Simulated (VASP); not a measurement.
# Ti: density of states

Titanium (Ti) (space group P6₃/mmc, No. 194); a = 2.927 Å and c = 4.614 Å. Computed with SCAN in VASP (13 × 13 × 7 k-points). The cell was relaxed with SCAN. Zero is the Fermi level.

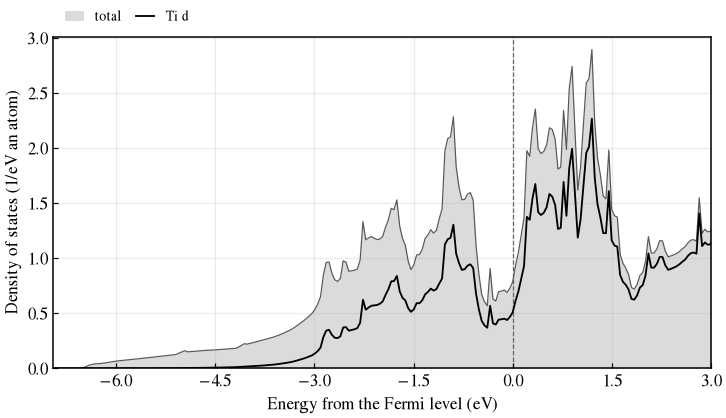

The density of states at the Fermi level is 0.79 per eV and atom; within 0.3 eV of it the states are mostly Ti d (about 65 %). Free of electron–phonon enhancement, the electronic heat capacity that goes with it has γ = 1.9 mJ/(mol K²). From about −6.4 eV up to zero the filled states follow one another without a break and hold 4 electrons an atom; taken together they are mainly Ti d (about 45 %). The run's other 8 electrons an atom lie deeper. The curves by orbital and the shares of the total count only what lies inside spheres round the atoms; the rest lies between them.

Run time: 48 s on 2 MPI ranks of AMD EPYC 9R45 (Zen 5), shared host (VASP, SCF and DOS, SCAN, Ti, 2 atoms, k-mesh 13×13×7, cutoff 400 eV).
